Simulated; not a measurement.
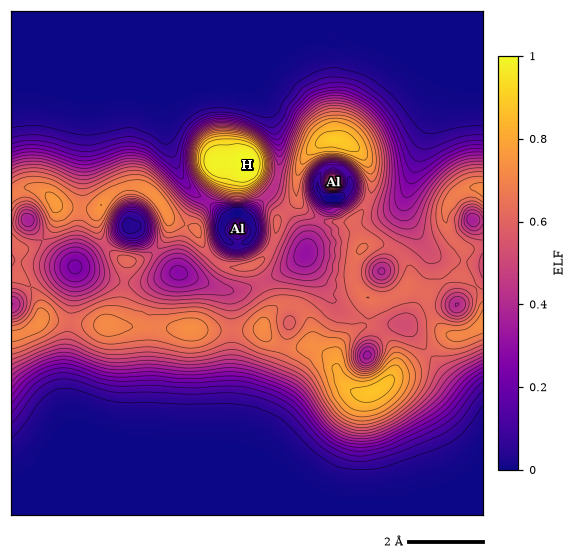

The picture shows: Al9H (slab). ELF on the (110) plane of the calculation cell, a cut from vacuum to vacuum.

Not relaxed (largest force 1.7 eV/Å).

These are results of DFT PBE, scalar-relativistic, plane waves, PAW, not measurements.

In a PAW calculation such maps are meaningful between the atoms, not at the nuclei.

**Interpret the plot.**

- Atoms in the plane: Al and H.
- Atoms just off the plane (Al, 0.4 Å away and H, 0.4 Å away) can leave unmarked features too.
- Al–H (1.74 Å): the ELF climbs to about 1 towards the hydrogen.
- Al–Al (2.89 Å): the ELF peaks at about 0.65 between the atoms.

**Does the calculation give a band gap?**

It is gapless in this calculation (a metal or semimetal).

The PBE single point behind this (20 atoms in its input) needed 19 s (wall time) on one thread of AMD EPYC 9R45 (Zen 5), with a peak memory of 1.2 GiB. The host was shared, so the time is rough. The program was a development build.
